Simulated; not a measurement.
# Gaps and forces of glassy 61P2O5-28SrO-11Al2O3 (mol %) (97 atoms) up the ladder of functionals

What does exact exchange change in glassy 61P2O5-28SrO-11Al2O3 (mol %) (97 atoms)?

Program: an electronic-structure code. Level of theory: Kohn-Sham DFT, PBE, PAW (set soft_2), plane waves. Results are calculated unless marked as measured.

### Step 1. The starting structure

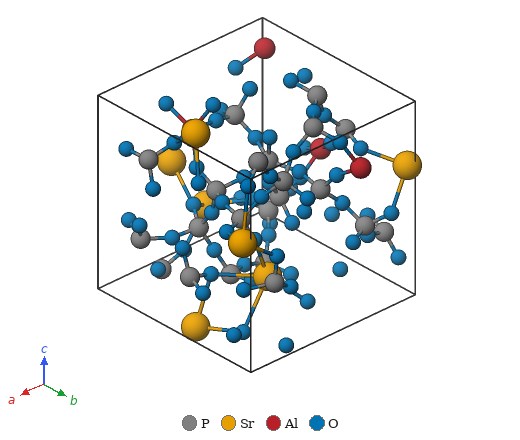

The starting structure, seen from a free direction (phosphorus grey, strontium orange, aluminium red, oxygen blue). Bonds to atoms that aren't drawn are left out. Some periodic images of atoms are drawn too.

The cell holds 97 atoms: 22 P, 5 Sr, 4 Al and 66 O. Its edges and angles: a = 11.092 Å, b = 11.092 Å, c = 11.092 Å, α = 90.0°, β = 90.0°, γ = 90.0°. 97 atoms (22 P, 5 Sr, 4 Al, 66 O) placed at random at 2.77 g/cm³, melted at 4000 K for 10 ps at fixed volume with the Morse and Coulomb pair potential with partial charges (Pedone, Malavasi, Menziani, Cormack and Segre, J. Phys. Chem. B 110, 11780 (2006)). Quenched from 4000 K to 300 K at 500 K/ps and fixed volume, held 10 ps at zero pressure.

What the set-up can't give: The quench rate of 500 K/ps is many orders above laboratory rates, so the cell is likely richer in defects and strain than a real sample. The network of bonds at the start is that of the classical potential that made the cell, and needn't be the one that DFT or experiment would give. Sampling is at Γ alone, for a cell whose shortest periodic width is 11 Å.

### Step 2. Plane-wave single point

This run is the reference for what follows, at a cutoff of 420 eV.

The input, input.yaml:

```yaml
crystal:
  lattice:
    - [11.09234, 0.0, 0.0]
    - [0.0, 11.09234, 0.0]
    - [0.0, 0.0, 11.09234]
  atoms:
    - { symbol: P, position: [0.42168, 0.49255, 0.64361] }
    - { symbol: P, position: [0.22494, 0.91284, 0.40971] }
    - { symbol: P, position: [0.44825, 0.81542, 0.96527] }
    - { symbol: P, position: [0.09013, 0.64054, 0.73732] }
    - { symbol: P, position: [0.9796, 0.30938, 0.7935] }
    - { symbol: P, position: [0.69205, 0.44258, 0.57523] }
    - { symbol: P, position: [0.31883, 0.35939, 0.0155] }
    - { symbol: P, position: [0.13614, 0.18466, 0.13593] }
    - { symbol: P, position: [0.83237, 0.97508, 0.38557] }
    - { symbol: P, position: [0.58268, 0.42027, 0.08921] }
    - { symbol: P, position: [0.94626, 0.22133, 0.33217] }
    - { symbol: P, position: [0.02591, 0.82325, 0.25865] }
    - { symbol: P, position: [0.72288, 0.11785, 0.04063] }
    - { symbol: P, position: [0.78094, 0.70154, 0.57711] }
    - { symbol: P, position: [0.95757, 0.55678, 0.28459] }
    - { symbol: P, position: [0.68783, 0.32335, 0.33172] }
    - { symbol: P, position: [0.3599, 0.76728, 0.58895] }
    - { symbol: P, position: [0.40475, 0.25408, 0.76909] }
    - { symbol: P, position: [0.30196, 0.43487, 0.38559] }
    - { symbol: P, position: [0.8416, 0.87812, 0.97168] }
    - { symbol: P, position: [0.24491, 0.6217, 0.96469] }
    - { symbol: P, position: [0.6465, 0.83222, 0.77404] }
    - { symbol: Sr, position: [0.56218, 0.01021, 0.48761] }
    - { symbol: Sr, position: [0.00352, 0.95084, 0.64847] }
    - { symbol: Sr, position: [0.91185, 0.54421, 0.00337] }
    - { symbol: Sr, position: [0.43869, 0.10172, 0.25111] }
    - { symbol: Sr, position: [0.64381, 0.72618, 0.23497] }
    - { symbol: Al, position: [0.70129, 0.2973, 0.83082] }
    - { symbol: Al, position: [0.04805, 0.43148, 0.52751] }
    - { symbol: Al, position: [0.04541, 0.06283, 0.88649] }
    - { symbol: Al, position: [0.32108, 0.98834, 0.7793] }
    - { symbol: O, position: [0.89771, 0.09169, 0.35382] }
    - { symbol: O, position: [0.02326, 0.47907, 0.19967] }
    - { symbol: O, position: [0.4402, 0.5207, 0.7837] }
    - { symbol: O, position: [0.22089, 0.09796, 0.19875] }
    - { symbol: O, position: [0.7204, 0.96046, 0.31398] }
    - { symbol: O, position: [0.81419, 0.19334, 0.10808] }
    - { symbol: O, position: [0.36931, 0.35197, 0.6796] }
    - { symbol: O, position: [0.82527, 0.55181, 0.24467] }
    - { symbol: O, position: [0.31874, 0.53663, 0.29861] }
    - { symbol: O, position: [0.99733, 0.88648, 0.14275] }
    - { symbol: O, position: [0.1784, 0.01608, 0.8192] }
    - { symbol: O, position: [0.60418, 0.94478, 0.71692] }
    - { symbol: O, position: [0.26208, 0.80487, 0.49461] }
    - { symbol: O, position: [0.48396, 0.79431, 0.53522] }
    - { symbol: O, position: [0.56085, 0.48337, 0.60913] }
    - { symbol: O, position: [0.34563, 0.85739, 0.69544] }
    - { symbol: O, position: [0.00087, 0.68802, 0.27474] }
    - { symbol: O, position: [0.82328, 0.29508, 0.32081] }
    - { symbol: O, position: [0.53187, 0.26853, 0.79796] }
    - { symbol: O, position: [0.81899, 0.97691, 0.5183] }
    - { symbol: O, position: [0.19261, 0.61022, 0.83647] }
    - { symbol: O, position: [0.07477, 0.35652, 0.88293] }
    - { symbol: O, position: [0.65878, 0.38635, 0.98048] }
    - { symbol: O, position: [0.98712, 0.17124, 0.79183] }
    - { symbol: O, position: [0.76336, 0.558, 0.59343] }
    - { symbol: O, position: [0.13615, 0.98961, 0.47157] }
    - { symbol: O, position: [0.03697, 0.22149, 0.22707] }
    - { symbol: O, position: [0.68689, 0.40689, 0.44316] }
    - { symbol: O, position: [0.28175, 0.48906, 0.99888] }
    - { symbol: O, position: [0.70213, 0.74866, 0.67969] }
    - { symbol: O, position: [0.22943, 0.2868, 0.09118] }
    - { symbol: O, position: [0.93145, 0.87982, 0.34709] }
    - { symbol: O, position: [0.71858, 0.34225, 0.66171] }
    - { symbol: O, position: [0.82166, 0.75818, 0.03206] }
    - { symbol: O, position: [0.7559, 0.86486, 0.85739] }
    - { symbol: O, position: [0.00118, 0.27354, 0.44565] }
    - { symbol: O, position: [0.57876, 0.55144, 0.11181] }
    - { symbol: O, position: [0.76956, 0.98365, 0.04004] }
    - { symbol: O, position: [0.99596, 0.35647, 0.66872] }
    - { symbol: O, position: [0.37343, 0.12968, 0.72842] }
    - { symbol: O, position: [0.07938, 0.13386, 0.0256] }
    - { symbol: O, position: [0.54712, 0.79102, 0.86778] }
    - { symbol: O, position: [0.11975, 0.77134, 0.70558] }
    - { symbol: O, position: [0.85706, 0.34529, 0.8465] }
    - { symbol: O, position: [0.9523, 0.92997, 0.91311] }
    - { symbol: O, position: [0.35176, 0.71398, 0.9635] }
    - { symbol: O, position: [0.59873, 0.13223, 0.09634] }
    [... 13 atom lines left out ...]
    - { symbol: O, position: [0.63305, 0.36618, 0.21115] }
    - { symbol: O, position: [0.36325, 0.6327, 0.62298] }
    - { symbol: O, position: [0.34217, 0.28661, 0.8932] }
    - { symbol: O, position: [0.34112, 0.31167, 0.33273] }
    - { symbol: O, position: [0.96236, 0.51352, 0.41745] }
    - { symbol: O, position: [0.39446, 0.93267, 0.91749] }
kpoints:
  mp_grid: { grid: [1, 1, 1] }
hamiltonian:
  xc: pbe
scf:
  occupations: { method: fixed }
output:
  forces: true
  stress: true
  populations: true
  dos:
    method: { smearing: { sigma: 0.08 } }
    de: 0.1
    projected: { site_lists: { Al: [Al], O: [O], P: [P], Sr: [Sr] } }
  eigenvalues: true
  write_density: true
  write_potential: true
  volumetric_format: npy
```

Run with:

```
$ dft run input.yaml --threads 4 --pin off --max-ram 8192MiB --backend cpu --events-out ev --progress --plain --runs-dir out
```

Numbers of over 12 decimals in the logs are rounded to 6 here.

Log:

```text
Engine: dft, aarch64-unknown-linux-gnu
Pseudopotentials: kind: paw
Pseudopotential: P, paw, valence charge 5, recommended cutoff 420 eV (normal), P.paw
Pseudopotential: Sr, paw, valence charge 10, recommended cutoff 420 eV (normal), Sr.paw
Pseudopotential: Al, paw, valence charge 3, recommended cutoff 420 eV (normal), Al.paw
Pseudopotential: O, paw, valence charge 6, recommended cutoff 420 eV (normal), O.paw
Functional definition: PBE
  parameter kappa = 0.804
  parameter beta = 0.066725
  exchange = pbe_x(kappa = kappa, mu = beta*pi^2/3)
  correlation = pbe_c(beta = beta)
Crystal: 97 atoms, lattice volume = 1364.802 Å³
Basis set: ecut = 420 eV, 26745 PW (Γ), exchange–correlation on 150×150×150 points (8 copies of the dense FFT grid, shifted against one another)
Bands: 381, of which v1, the nominal top of the filled ones, is band 284 counted from 1 (283 counted from 0)
Symmetry: 1 space group operations
Space group: P1 (ITA 1), of the structure as read, at distance tolerance 1.1e-4 Å
k-points: 1
Non-local potential: P, projectors of the file, l = 0: 2, l = 1: 2, l = 2: 2
Non-local potential: Sr, projectors of the file, l = 0: 3, l = 1: 2, l = 2: 2
Non-local potential: Al, projectors of the file, l = 0: 2, l = 1: 2, l = 2: 1
Non-local potential: O, projectors of the file, l = 0: 2, l = 1: 2, l = 2: 1
PAW form: soft (Blöchl's): semilocal exchange-correlation on the pseudo side does not see the compensation charge
PAW one-centre angular grid: P, 110 points (default); XC on 64 Gauss nodes
PAW one-centre angular grid: Sr, 110 points (default); XC on 64 Gauss nodes
PAW one-centre angular grid: Al, 110 points (default); XC on 64 Gauss nodes
PAW one-centre angular grid: O, 110 points (default); XC on 64 Gauss nodes
Initial density: superposition of atomic densities (neutral atoms: chi_scale 0, normalization atom), corrected by the library's trained network
Initial wavefunctions: pseudopotential atomic-orbital guess
Functional: x = pbe(κ = 0.804, μ = 0.219515), c = pbe(β = 0.066725)
SCF iter   1: F=—  HF=-73988.582582 eV  |F-HF|=—  |Δ(HF+E_count)|=         —  Δρ=5.91e-3  dr2=9.14e-1  ethr=1.77e-3  ⟨swp⟩=8.0  Hψ=1558  notcnv=0  defer=95
preconditioner: auto → Resta (q_TF=auto, 2.357 Å⁻¹)  ε∞=3.1  [insulator: Δε(μ)=2.227 eV  Ē_g=16.282 eV  n_scr=304 (ndim 8)  ℏωp=23.7 eV  f_vac=0.171  ε∞_Penn≈3.1]
SCF iter   2: F=—  HF=-73988.355949 eV  |F-HF|=—  |Δ(HF+E_count)|=   2.27e-1  Δρ=3.10e-3  dr2=2.17e-1  ethr=1.61e-4  ⟨swp⟩=3.0  Hψ=682  notcnv=0  defer=95
SCF iter   3: F=—  HF=-73988.299598 eV  |F-HF|=—  |Δ(HF+E_count)|=   5.64e-2  Δρ=1.39e-3  dr2=6.88e-2  ethr=3.82e-5  ⟨swp⟩=3.0  Hψ=662  notcnv=0  defer=95
SCF iter   4: F=—  HF=-73988.276302 eV  |F-HF|=—  |Δ(HF+E_count)|=   2.33e-2  Δρ=7.23e-4  dr2=8.29e-3  ethr=1.21e-5  ⟨swp⟩=4.0  Hψ=531  notcnv=0  defer=95
SCF iter   5: F=—  HF=-73988.275288 eV  |F-HF|=—  |Δ(HF+E_count)|=   1.01e-3  Δρ=4.25e-4  dr2=2.30e-3  ethr=1.46e-6  ⟨swp⟩=3.0  Hψ=667  notcnv=0  defer=95
SCF iter   6: F=—  HF=-73988.275122 eV  |F-HF|=—  |Δ(HF+E_count)|=   1.65e-4  Δρ=1.33e-4  dr2=2.24e-4  ethr=4.04e-7  ⟨swp⟩=3.0  Hψ=538  notcnv=0  defer=95
SCF iter   7: F=—  HF=-73988.275156 eV  |F-HF|=—  |Δ(HF+E_count)|=   3.34e-5  Δρ=6.62e-5  dr2=5.53e-5  ethr=3.94e-8  ⟨swp⟩=3.0  Hψ=613  notcnv=0  defer=95
SCF iter   8: F=—  HF=-73988.272832 eV  |F-HF|=—  |Δ(HF+E_count)|=   2.32e-3  Δρ=1.66e-5  dr2=4.25e-6  ethr=9.73e-9  ⟨swp⟩=3.0  Hψ=609  notcnv=0  defer=94
SCF iter   9: F=—  HF=-73988.272836 eV  |F-HF|=—  |Δ(HF+E_count)|=   3.53e-6  Δρ=1.05e-5  dr2=1.30e-6  ethr=7.47e-10  ⟨swp⟩=3.0  Hψ=561  notcnv=0  defer=94
SCF iter  10: F=—  HF=-73988.272836 eV  |F-HF|=—  |Δ(HF+E_count)|=   1.38e-7  Δρ=4.55e-6  dr2=2.77e-7  ethr=2.29e-10  ⟨swp⟩=3.0  Hψ=641  notcnv=0  defer=94
SCF iter  11: F=-73988.272836 eV  HF=-73988.272836 eV  |F-HF|=1.52e-8  |Δ(HF+E_count)|=   7.74e-8  Δρ=1.29e-6  dr2=2.73e-8  ethr=1.76e-11  ⟨swp⟩=33.0  Hψ=4827  notcnv=0
SCF 1 converged in 11 iterations: F = -73988.272836 eV  dr2 = 2.73e-8
  greatest PAW one-centre occupation: 0.987 electrons in one spin orbital (limit 2), on the Sr atom at site 23 (counted from 0), in its partial waves of l = 0
SCF converged after 11 iterations
Free energy (F): -73988.272836 eV
Harris-Foulkes:  -73988.272836 eV  (|F-HF|=1.52e-8)
Internal energy: -73988.272836 eV  (E = F + TS)
E sigma→0 (E₀):  -73988.272836 eV
Fermi energy:    5.324507 eV
--- Per-component energies (eV) ---
  E_band       = -3119.155033
  E_kinetic    = 14801.109579
  E_local      = -41166.191011  (includes V_loc(G=0)·N_el)
  E_nonlocal   = 4889.514614
  E_hartree    = 14849.115307
  E_xc         = -7297.830251
  E_vxc        = -8541.629177  (∫ρ·V_xc dr)
  E_paw        = -38348.762232  (= ΣΔE_a)
  E_vpaw       = -2800.363313  (= ΣTr[D̂ρ^β])
  E_aug_tail   = 0.167165  (compensation charges beyond the density's cutoff)
  E_ewald      = -21715.396008
  E_smearing   = -0.000000  (= −TS)
  E_closure    = -0.000000  (closes the sum)
  Σ components = -73988.272836   (vs F -73988.272836, Δ=0.00e0)
--- Forces (eV/Å), atoms counted from 1 ---
  atom   1  P     -1.03292426     0.70670917     2.25112433
  atom   2  P      0.16108900     0.19564837     2.96081968
  atom   3  P     -0.01388077     3.15574216     1.88885165
  atom   4  P     -2.14105412     2.34361087    -0.59170439
  atom   5  P      2.89700683     2.26039504     2.84431593
  atom   6  P     -3.19206124     0.70180915     3.46886405
  atom   7  P      1.62846264    -0.90705962    -2.27418659
  atom   8  P      2.39551155    -4.49268456     0.01810672
  atom   9  P      0.13257716    -2.46410151    -0.00094680
  atom  10  P      1.39621709     2.07328425    -2.23711025
  atom  11  P     -0.37003713     1.27933149     3.24598097
  atom  12  P     -2.89918763     1.76690073    -3.32398443
  atom  13  P      0.92373577     2.93875407     3.79922261
  atom  14  P      3.62228593     1.17230685    -5.43153816
[...]
atom  96  O     -0.57532681     0.84168727     0.28162576
  atom  97  O     -0.59911723     0.35976168    -0.00151894
  max |Σ_I F_I| component: 1.47e-4 eV/Å
--- Stress (GPa, compression-positive) ---
        3.134568      -0.398846       0.348497
       -0.398845       2.692421      -0.396300
        0.348502      -0.396301       1.670830
  P = ⅓ Tr σ = 2.4993 GPa (24.993 kbar)
--- Band table (eV) ---
  k-point 0: bands = ["-31.1425", "-30.2054", "-30.1134", "-29.4828", [... 365 levels ...], "12.8919", "12.9256", "12.9352", "12.9623", "13.0339", "13.0910", "13.1123", "13.1471", "13.2475", "13.3065", "13.3414", "13.3630"]
--- Löwdin populations: 97 sites ---
  site symbol       q [e]
     0      P      2.8846
     1      P      2.7606
     2      P      2.7546
[...]
96      O      6.7958
  spilling = 0.017045 (of n_electrons = 568.000000)
```

Wall time 27 s (4 threads of Arm Neoverse V1, shared host); peak memory 1.7 GiB; 1.7 min of CPU time.

The run gave:

| Item | Value |
| --- | --- |
| free energy | -73988.2728 eV |
| free energy per atom | -762.7657 eV/atom |
| SCF cycles | 11 |
| pressure | 2.499 GPa |
| r.m.s. force component | 1.627 eV/Å |
| longest force | 6.633 eV/Å |
| Fermi energy | 5.325 eV |
| gap (highest filled to lowest empty level) | 0.9929 eV |
| spilling of the projection | 0.01705 |

The r.m.s. force component of 1.6 eV/Å and the pressure of 2.5 GPa set the scale for the differences below.

[end of part 1 of 4]

[Logs are printed without paths, hosts, clocks, repeated set-up lines and the standing remarks that a program may print on its own settings, such as how far it seeks lower states.]

[Hosts, paths, dates, database ids (printed as entryN), source tags and the programs' standing remarks are cut or masked in the printed files.]
